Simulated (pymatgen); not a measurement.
# Replacing In by Sc in InBi: what the powder lines tell

InBi (space group P4/nmm, No. 129), with a = 4.959 Å and c = 4.840 Å. Kinematic patterns for neutrons of 1.594 Å, with 40 % of the In atoms replaced at random by Sc. Each pattern is scaled to its strongest line.

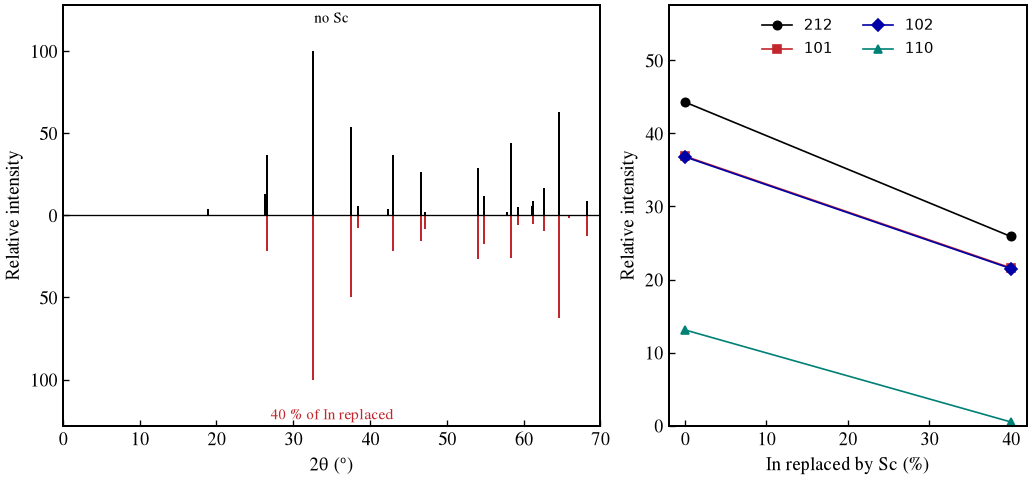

(212) at 58.35° changes most, from 44 % of the strongest line to 26 %. For neutrons In has a scattering length of 4.1 fm and Sc one of 12.3 fm, so the site's average goes to 7.4 fm. The cell was kept fixed, so the lines stay where they are; in a real solid solution the lattice constants would change too and shift them.

Unless a measurement is named, the values are calculated.

Measured cost of the runs behind these results (pymatgen, neutron powder pattern, InBi): 2 runs, 1.2 s each, on 1 thread of Arm Neoverse V2, shared host.
